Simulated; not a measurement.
# Structure of NaCNO

NaCNO (space group R3m, No. 160), a = 3.466 Å and c = 14.927 Å. This is the relaxed structure, by LDA.

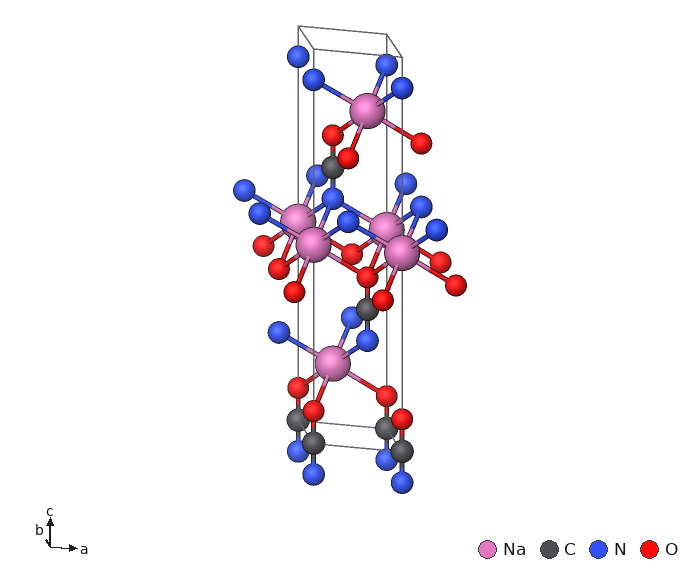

Thin lines mark the conventional cell. Atoms beyond the cell are drawn where they complete the neighbours of those inside.

Each Na has three N and three O neighbours, 2.37–2.39 Å away, at the corners of an octahedron. Each C has one N and one O neighbours, 1.18–1.22 Å away, in a straight line. Each N is bound to one C and three Na. Each O is bound to one C and three Na. Taken together, the bonds run through the whole crystal in three dimensions.

With 3 formula units in a cell of 155.3 Å³ the density is 2.09 g/cm³. The run says nothing on whether this crystal structure is the stable one.

The run (cell relaxation, LDA, NaCNO, 4 atoms, k-mesh 9×9×9, cutoff 420 eV) took 28 s on 4 threads of Arm Neoverse V1, shared host.
